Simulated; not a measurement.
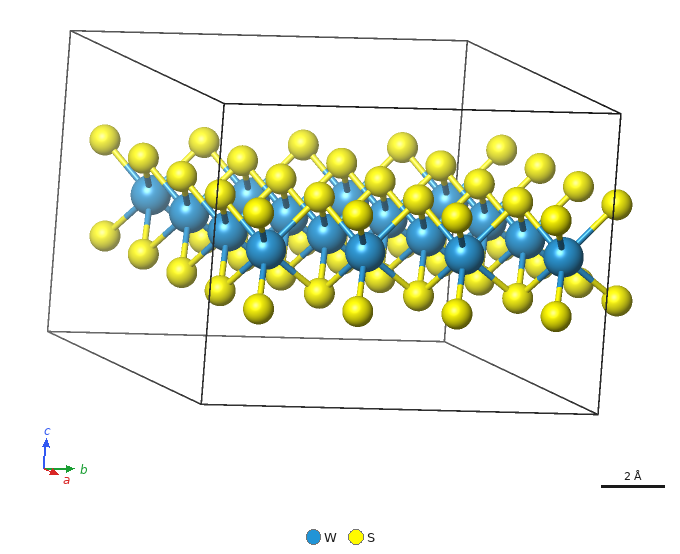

The structure as given in the input (ball-and-stick view of the cell of the calculation, with the vacuum cut short, seen slightly off an axis; bonded neighbours outside the cell are drawn too). An atom can appear more than once, as a periodic image.

Single-point calculation of WS$_{2}$

- system: WS$_{2}$ (48 atoms in the cell)
- method: DFT PBE, scalar-relativistic, plane waves, PAW, no spin polarisation

The structure derives from a Materials Project entry.

What the program printed
```
Engine: dft, aarch64-unknown-linux-gnu
Pseudopotentials: kind: paw
Pseudopotential: W, paw, valence charge 14, recommended cutoff 420 eV (normal), W.paw
Pseudopotential: S, paw, valence charge 6, recommended cutoff 420 eV (normal), S.paw
Functional definition: PBE
  parameter kappa = 0.804
  parameter beta = 0.06672455060314922
  exchange = pbe_x(kappa = kappa, mu = beta*pi^2/3)
  correlation = pbe_c(beta = beta)
Crystal: 48 atoms, lattice volume = 2380.396 Å³
Basis set: ecut = 420 eV, 46563 PW (Γ), exchange–correlation on 180×180×240 points (8 copies of the dense FFT grid, shifted against one another)
Bands: 256, of which v1, the nominal top of the filled ones, is band 208 counted from 1 (207 counted from 0)
Symmetry: 32 space group operations
Space group: P-6m2 (ITA 187), of the structure as read, at distance tolerance 1.3e-4 Å
k-points: 1
Non-local potential: W, projectors of the file, l = 0: 3, l = 1: 2, l = 2: 2, l = 3: 1
Non-local potential: S, projectors of the file, l = 0: 2, l = 1: 2, l = 2: 2
PAW form: soft (Blöchl's): semilocal exchange-correlation on the pseudo side does not see the compensation charge
PAW one-centre angular grid: W, 590 points (default); XC on 64 Gauss nodes
PAW one-centre angular grid: S, 110 points (default); XC on 64 Gauss nodes
Initial density: superposition of atomic densities (neutral atoms: chi_scale 0, normalization atom), corrected by the library's trained network
Initial wavefunctions: pseudopotential atomic-orbital guess
Functional: x = pbe(κ = 0.804, μ = 0.2195149727645171), c = pbe(β = 0.06672455060314922)
SCF iter   1: F=—  HF=-195063.747087 eV  |F-HF|=—  |Δ(HF+E_count)|=         —  Δρ=3.60e-3  dr2=4.81e-1  ethr=1.77e-3  ⟨swp⟩=8.0  Hψ=1151  notcnv=0
preconditioner: auto → Resta (q_TF=auto, 2.040 Å⁻¹)  ε∞=3.4  [insulator: Δε(μ)=2.349 eV  Ē_g=8.319 eV  σ=0.050 eV  W_gap=1.00  n_scr=334 (ndim 8)  ℏωp=12.9 eV  f_vac=0.610  D(μ)=0.00/eV (n_scr^D=0)  ε∞_Penn≈3.4  vacuum switching on, ρ_ref=5.0e-3 e/Å³]
SCF iter   2: F=—  HF=-195063.778390 eV  |F-HF|=—  |Δ(HF+E_count)|=   3.13e-2  Δρ=2.02e-3  dr2=1.04e-1  ethr=1.16e-4  ⟨swp⟩=3.0  Hψ=449  notcnv=0  defer=30
SCF iter   3: F=—  HF=-195063.792942 eV  |F-HF|=—  |Δ(HF+E_count)|=   1.46e-2  Δρ=1.13e-3  dr2=1.76e-2  ethr=2.49e-5  ⟨swp⟩=2.0  Hψ=338  notcnv=0  defer=16
automatic band count: iteration 3 solves 242 bands in place of 256: the levels show a gap, and the empty bands left out lie too high to hold charge; the band table lists the bands solved (type scf.n_extra_bands for more)
SCF iter   4: F=—  HF=-195063.814844 eV  |F-HF|=—  |Δ(HF+E_count)|=   2.19e-2  Δρ=2.18e-4  dr2=1.04e-3  ethr=4.23e-6  ⟨swp⟩=2.0  Hψ=370  notcnv=0  defer=16
SCF iter   5: F=—  HF=-195063.815455 eV  |F-HF|=—  |Δ(HF+E_count)|=   6.11e-4  Δρ=4.67e-5  dr2=1.37e-4  ethr=2.50e-7  ⟨swp⟩=2.0  Hψ=403  notcnv=0  defer=16
SCF iter   6: F=—  HF=-195063.815423 eV  |F-HF|=—  |Δ(HF+E_count)|=   3.17e-5  Δρ=7.58e-6  dr2=2.39e-6  ethr=3.30e-8  ⟨swp⟩=2.0  Hψ=338  notcnv=0  defer=16
SCF iter   7: F=—  HF=-195063.815125 eV  |F-HF|=—  |Δ(HF+E_count)|=   2.98e-4  Δρ=2.57e-6  dr2=3.96e-7  ethr=5.75e-10  ⟨swp⟩=3.0  Hψ=428  notcnv=0  defer=16
SCF iter   8: F=-195063.815125 eV  HF=-195063.815125 eV  |F-HF|=2.91e-10  |Δ(HF+E_count)|=   2.90e-8  Δρ=2.11e-7  dr2=6.10e-10  ethr=2.40e-11  ⟨swp⟩=14.0  Hψ=1209  notcnv=0
SCF 1 converged in 8 iterations: F = -195063.815125 eV  dr2 = 6.10e-10
  greatest PAW one-centre occupation: 1.000 electrons in one spin orbital (limit 2), on the W atom at site 15 (counted from 0), in its partial waves of l = 0
```

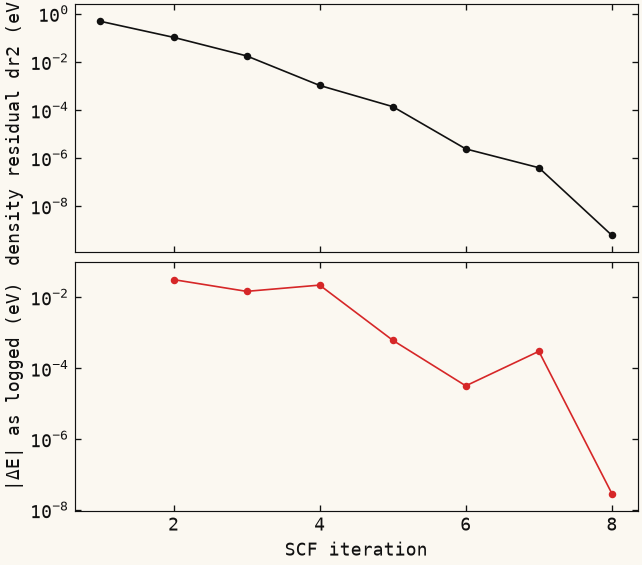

Convergence of the self-consistent field: density residual dr2 and size of the energy change against the SCF iteration. The residual falls at every step.

```
SCF converged after 8 iterations
Free energy (F): -195063.815125 eV
Harris-Foulkes:  -195063.815125 eV  (|F-HF|=2.91e-10)
Internal energy: -195063.815125 eV  (E = F + TS)
E sigma→0 (E₀):  -195063.815125 eV
Fermi energy:    1.482274 eV
--- Per-component energies (eV) ---
  E_band       = -7457.971351
  E_kinetic    = 10652.659170
  E_local      = -198487.540321  (includes V_loc(G=0)·N_el)
  E_nonlocal   = 917.186293
  E_hartree    = 94128.180869
  E_xc         = -7390.920316
  E_vxc        = -6635.375573  (∫ρ·V_xc dr)
  E_paw        = -156209.849619  (= ΣΔE_a)
  E_vpaw       = -2161.264062  (= ΣTr[D̂ρ^β])
  E_aug_tail   = -0.000966  (compensation charges beyond the density's cutoff)
  E_ewald      = 61326.469764
  E_smearing   = -0.000000  (= −TS)
  E_closure    = 0.000000  (closes the sum)
  Σ components = -195063.815125   (vs F -195063.815125, Δ=0.00e0)
--- Forces (eV/Å), atoms counted from 1 ---
  atom   1  W      0.00027876    -0.00016094     0.00000000
  atom   2  W      0.00027876    -0.00016094     0.00000000
  atom   3  W      0.00027876    -0.00016094     0.00000000
  atom   4  W      0.00027876    -0.00016094     0.00000000
  atom   5  W      0.00027876    -0.00016094     0.00000000
  atom   6  W      0.00027876    -0.00016094     0.00000000
  atom   7  W      0.00027876    -0.00016094     0.00000000
  atom   8  W      0.00027876    -0.00016094     0.00000000
  atom   9  W      0.00027876    -0.00016094     0.00000000
  atom  10  W      0.00027876    -0.00016094     0.00000000
  atom  11  W      0.00027876    -0.00016094     0.00000000
  atom  12  W      0.00027876    -0.00016094     0.00000000
  atom  13  W      0.00027876    -0.00016094     0.00000000
  atom  14  W      0.00027876    -0.00016094     0.00000000
  atom  15  W      0.00027876    -0.00016094     0.00000000
  atom  16  W      0.00027876    -0.00016094     0.00000000
  atom  17  S     -0.00013765     0.00008355    -0.20426743
  atom  18  S     -0.00013765     0.00008355    -0.20426743
  atom  19  S     -0.00013765     0.00008355    -0.20426743
  atom  20  S     -0.00013765     0.00008355    -0.20426743
  atom  21  S     -0.00013765     0.00008355    -0.20426743
  atom  22  S     -0.00013765     0.00008355    -0.20426743
  atom  23  S     -0.00013765     0.00008355    -0.20426743
  atom  24  S     -0.00013765     0.00008355    -0.20426743
  atom  25  S     -0.00013765     0.00008355    -0.20426743
  atom  26  S     -0.00013765     0.00008355    -0.20426743
  atom  27  S     -0.00013765     0.00008355    -0.20426743
  atom  28  S     -0.00013765     0.00008355    -0.20426743
  atom  29  S     -0.00013765     0.00008355    -0.20426743
  atom  30  S     -0.00013765     0.00008355    -0.20426743
  atom  31  S     -0.00013765     0.00008355    -0.20426743
  atom  32  S     -0.00013765     0.00008355    -0.20426743
  atom  33  S     -0.00014118     0.00007743     0.20426743
  atom  34  S     -0.00014118     0.00007743     0.20426743
  atom  35  S     -0.00014118     0.00007743     0.20426743
  atom  36  S     -0.00014118     0.00007743     0.20426743
  atom  37  S     -0.00014118     0.00007743     0.20426743
  atom  38  S     -0.00014118     0.00007743     0.20426743
  atom  39  S     -0.00014118     0.00007743     0.20426743
  atom  40  S     -0.00014118     0.00007743     0.20426743
  atom  41  S     -0.00014118     0.00007743     0.20426743
  atom  42  S     -0.00014118     0.00007743     0.20426743
  atom  43  S     -0.00014118     0.00007743     0.20426743
  atom  44  S     -0.00014118     0.00007743     0.20426743
  atom  45  S     -0.00014118     0.00007743     0.20426743
  atom  46  S     -0.00014118     0.00007743     0.20426743
  atom  47  S     -0.00014118     0.00007743     0.20426743
  atom  48  S     -0.00014118     0.00007743     0.20426743
  max |Σ_I F_I| component: 1.27e-6 eV/Å
--- Band table (eV) ---
  k-point 0: bands = ["-73.6256", "-73.6172", "-73.6172", "-73.6172", "-73.6172", "-73.6172", "-73.6172", "-73.6088", "-73.6088", "-73.6088", "-73.6088", "-73.6088", "-73.6088", "-73.6088", "-73.6088", "-73.6088", "-38.0907", "-38.0907", "-38.0907", "-38.0295", "-38.0295", "-38.0295", "-38.0295", "-38.0295", "-38.0295", "-37.9266", "-37.9266", "-37.9266", "-37.9266", "-37.9266", "-37.9266", "-37.9056", "-37.8997", "-37.8997", "-37.8997", "-37.8997", "-37.8997", "-37.8997", "-37.8746", "-37.8746",
      "-37.8746", "-37.8746", "-37.8746", "-37.8746", "-37.8435", "-37.8435", "-37.8435", "-37.8435", "-37.8435", "-37.8435", "-37.8435", "-37.8435", "-37.8435", "-37.8365", "-37.8365", "-37.8365", "-37.7973", "-37.7973", "-37.7973", "-37.7973", "-37.7973", "-37.7973", "-37.7578", "-37.7577", "-14.4837", "-13.5606", "-13.5606", "-13.5606", "-13.5606", "-13.5606", "-13.5606", "-12.8118", "-12.4855", "-12.4855", "-12.4855", "-12.4855", "-12.4855", "-12.4855", "-12.4004", "-12.4004",
      "-12.4004", "-12.4004", "-12.4004", "-12.4004", "-12.3705", "-12.3705", "-12.3705", "-12.0917", "-12.0917", "-12.0917", "-12.0662", "-12.0662", "-12.0662", "-12.0662", "-12.0662", "-12.0662", "-6.1865", "-6.1865", "-6.1864", "-6.0416", "-5.4150", "-5.4150", "-5.4150", "-5.4150", "-5.4150", "-5.4150", "-5.1881", "-5.1881", "-5.1881", "-5.1881", "-5.1881", "-5.1881", "-4.9692", "-4.9692", "-4.9692", "-4.9692", "-4.9692", "-4.9692", "-4.8271", "-4.8271",
      "-4.8271", "-4.2066", "-4.2066", "-4.2065", "-4.2065", "-4.2065", "-4.2065", "-4.1218", "-4.1217", "-4.1217", "-3.8411", "-3.8411", "-3.8411", "-3.8411", "-3.8411", "-3.8411", "-3.5579", "-3.5579", "-3.5579", "-3.5579", "-3.5579", "-3.5579", "-3.2272", "-3.2272", "-3.2271", "-3.2271", "-3.2271", "-3.2271", "-3.1400", "-3.1400", "-3.1400", "-3.0192", "-3.0192", "-3.0192", "-3.0192", "-3.0191", "-3.0191", "-2.5982", "-2.5981", "-2.4151",
      "-2.4151", "-2.4150", "-2.4150", "-2.4150", "-2.4150", "-1.7943", "-1.7943", "-1.7942", "-1.7781", "-1.7525", "-1.7525", "-1.7525", "-1.7525", "-1.7525", "-1.7525", "-1.5867", "-1.5867", "-1.5867", "-1.5867", "-1.5867", "-1.5867", "-1.3542", "-1.3541", "-1.3247", "-1.3247", "-1.3247", "-1.3247", "-1.3247", "-1.3247", "-0.9961", "-0.9961", "-0.9961", "-0.6085", "-0.6085", "-0.6084", "-0.5335", "-0.5335", "-0.5335", "-0.5335", "-0.5335",
      "-0.5335", "-0.2993", "-0.2993", "-0.2993", "-0.2993", "-0.2993", "-0.2993", "0.3045", "2.6620", "2.6620", "2.6620", "2.6620", "2.6620", "2.6620", "2.7575", "2.7575", "2.7575", "2.7575", "2.7575", "2.7575", "2.8746", "2.8746", "2.8746", "2.8746", "2.8746", "2.8746", "3.1532", "3.1532", "3.1532", "3.1963", "3.1965", "3.3760", "3.3761", "3.4795", "3.4795", "3.4795", "3.4795", "3.4795", "3.4795", "3.5925",
      "3.5925", "3.5925"]
```

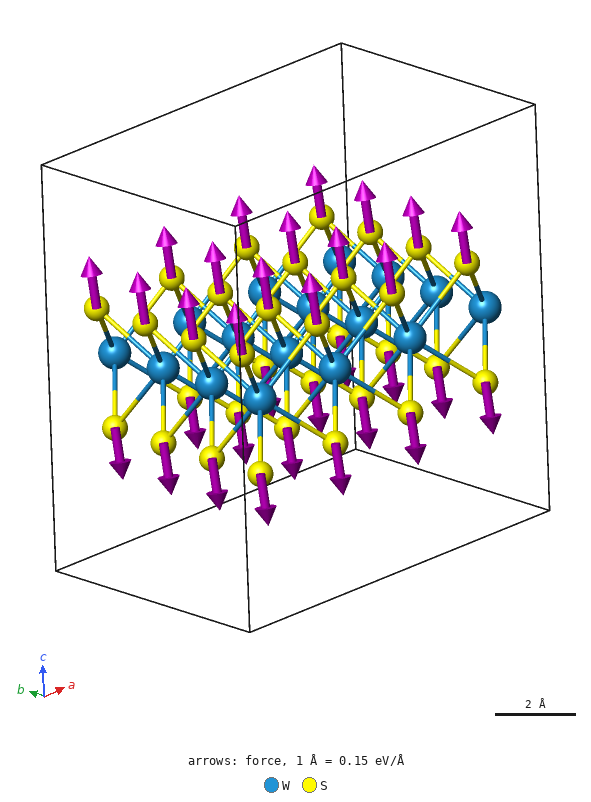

Forces on the atoms as pink arrows (ball-and-stick view of the cell of the calculation, with the vacuum cut short, seen slightly off an axis). The largest act on all 32 S atoms (0.20 eV/Å). Atoms are counted from 1 in the order of the input and aren't labelled in the picture. The geometry is not a stationary point of this energy.

The run was set up as follows.

Input file
```yaml
crystal:
  lattice:
    - [6.367032, 11.028024, 0.0]
    - [12.734065, 0.0, 0.0]
    - [1.591758, 2.757006, -16.950578]
  atoms:
    - { symbol: W, position: [0.666667, 0.416666, 0.0] }
    - { symbol: W, position: [0.916667, 0.416666, 0.0] }
    - { symbol: W, position: [0.916667, 0.166666, 0.0] }
    - { symbol: W, position: [0.166667, 0.916666, 0.0] }
    - { symbol: W, position: [0.416667, 0.916666, 0.0] }
    - { symbol: W, position: [0.666667, 0.916666, 0.0] }
    - { symbol: W, position: [0.916667, 0.916666, 0.0] }
    - { symbol: W, position: [0.416667, 0.666666, 0.0] }
    - { symbol: W, position: [0.666667, 0.666666, 0.0] }
    - { symbol: W, position: [0.916667, 0.666666, 0.0] }
    - { symbol: W, position: [0.166667, 0.416666, 0.0] }
    - { symbol: W, position: [0.416667, 0.416666, 0.0] }
    - { symbol: W, position: [0.166667, 0.166666, 0.0] }
    - { symbol: W, position: [0.416667, 0.166666, 0.0] }
    - { symbol: W, position: [0.666667, 0.166666, 0.0] }
    - { symbol: W, position: [0.166667, 0.666666, 0.0] }
    - { symbol: S, position: [0.810333, 0.583334, 0.092] }
    - { symbol: S, position: [0.060333, 0.583334, 0.092] }
    - { symbol: S, position: [0.060333, 0.333334, 0.092] }
    - { symbol: S, position: [0.310333, 0.083334, 0.092] }
    - { symbol: S, position: [0.560333, 0.083334, 0.092] }
    - { symbol: S, position: [0.810333, 0.083334, 0.092] }
    - { symbol: S, position: [0.060333, 0.083334, 0.092] }
    - { symbol: S, position: [0.560333, 0.833334, 0.092] }
    - { symbol: S, position: [0.810333, 0.833334, 0.092] }
    - { symbol: S, position: [0.060333, 0.833334, 0.092] }
    - { symbol: S, position: [0.310333, 0.583334, 0.092] }
    - { symbol: S, position: [0.560333, 0.583334, 0.092] }
    - { symbol: S, position: [0.310333, 0.333334, 0.092] }
    - { symbol: S, position: [0.560333, 0.333334, 0.092] }
    - { symbol: S, position: [0.810333, 0.333334, 0.092] }
    - { symbol: S, position: [0.310333, 0.833334, 0.092] }
    - { symbol: S, position: [0.606333, 0.583334, 0.908] }
    - { symbol: S, position: [0.856333, 0.583334, 0.908] }
    - { symbol: S, position: [0.856333, 0.333334, 0.908] }
    - { symbol: S, position: [0.106333, 0.083334, 0.908] }
    - { symbol: S, position: [0.356333, 0.083334, 0.908] }
    - { symbol: S, position: [0.606333, 0.083334, 0.908] }
    - { symbol: S, position: [0.856333, 0.083334, 0.908] }
    - { symbol: S, position: [0.356333, 0.833334, 0.908] }
    - { symbol: S, position: [0.606333, 0.833334, 0.908] }
    - { symbol: S, position: [0.856333, 0.833334, 0.908] }
    - { symbol: S, position: [0.106333, 0.583334, 0.908] }
    - { symbol: S, position: [0.356333, 0.583334, 0.908] }
    - { symbol: S, position: [0.106333, 0.333334, 0.908] }
    - { symbol: S, position: [0.356333, 0.333334, 0.908] }
    - { symbol: S, position: [0.606333, 0.333334, 0.908] }
    - { symbol: S, position: [0.106333, 0.833334, 0.908] }
basis:
  ecutwfc: 420
  fft_grid_basis: typed
kpoints:
  mp_grid: { grid: [1, 1, 1] }
hamiltonian:
  xc: pbe
  pseudopotentials: { kind: paw }
scf:
  occupations: { method: gaussian, width: 0.05 }
output:
  forces: true
  stress: false
  eigenvalues: true
  bader: false
  write_density: true
  volumetric_format: npy
```

Launch command:
```bash
dft run input.yaml --threads 4 --pin off --max-ram 10240MiB --backend cpu --events-out ev --progress --plain --runs-dir out
```

Key numbers

- outcome: converged
- space group (tolerance 0.01 Å): P-6m2 (187)
- electrons treated: 416
- free energy: −195063.8151 eV
- Fermi energy: 1.482 eV
- gap on the k-point mesh: 2.36 eV
- largest force (length of the vector): 0.204 eV/Å
- hardware: 4 threads of Arm Neoverse V2, 24 GiB of memory available, shared host
- wall time: 21 s (CPU time 61 s)
- peak memory: 2.2 GiB

Notes

Spin–orbit coupling is left out, which matters for W.
